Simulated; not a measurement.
# Heat capacity of Bi₂Se₃ from its phonons

Paraguanajuatite (Bi₂Se₃) in the trigonal space group R3̄m, a = 4.131 Å and c = 28.570 Å. The phonons behind the curve were computed with PBEsol by linear response on a 3 × 3 × 3 mesh of wavevectors, at the computed lattice constants.

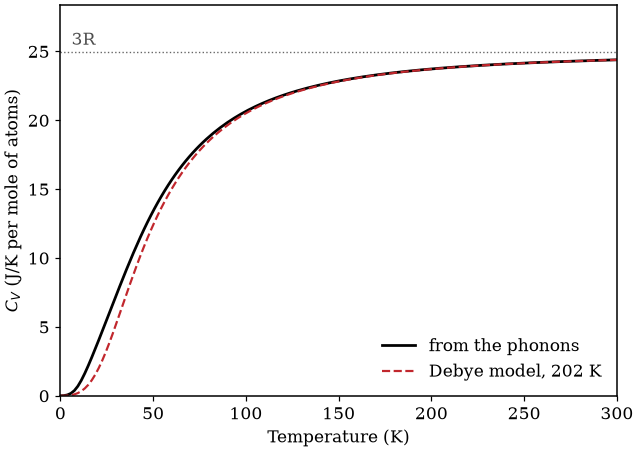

At 300 K the heat capacity is 24.4 J/K per mole of atoms, 98 % of the classical 3R = 24.9. Half of 3R is reached at 46 K and 90 % at 136 K. The highest phonon frequency is 179 cm⁻¹, which corresponds to 257 K: far below that temperature the stiffest modes are hardly excited. The dashed line is a Debye model with 202 K, taken from the second moment of the spectrum. It departs most near 26 K, where it is 2.2 J/K lower than the sum over the computed modes. The calculation is harmonic and at constant volume, so a measured heat capacity at constant pressure lies somewhat higher at high temperature.

Cost of the run (DFPT phonons, PBEsol, Bi2Se3, 5 atoms, k-mesh 9×9×9, cutoff 420 eV, q-mesh 3×3×3): 58 s of wall time on 1 × NVIDIA GB200 (shared by up to 2 runs) with 16 threads of Arm Neoverse V2, shared host.
